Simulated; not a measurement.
# Relaxation around Cd on the Zn site in ZnS

Cd on the Zn site in ZnS, a crystal with space group F4̄3m: neutral, in a supercell of 54 atoms. The atoms were relaxed with r²SCAN.

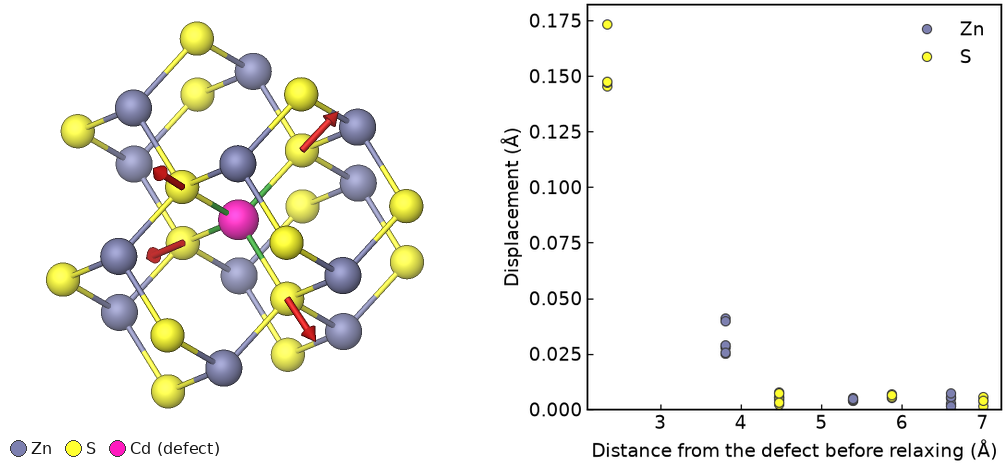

Left: the surroundings of the defect before relaxing, with arrows 9 times as long as the displacements. Right: how far each other atom moves.

The nearest neighbours of the Cd atom are four S. Their distance from it grows from 2.33 to 2.49 Å on average. The largest displacement of another atom is 0.17 Å; beyond 5.7 Å, half the shortest distance between a defect and its periodic image, no atom moves by more than 0.01 Å.

Run time: 2.6 min on 4 threads of Arm Neoverse V2, shared host (relaxation of atoms, r2SCAN, Zn26CdS27, 54 atoms, k-mesh 1×1×1, cutoff 500 eV).
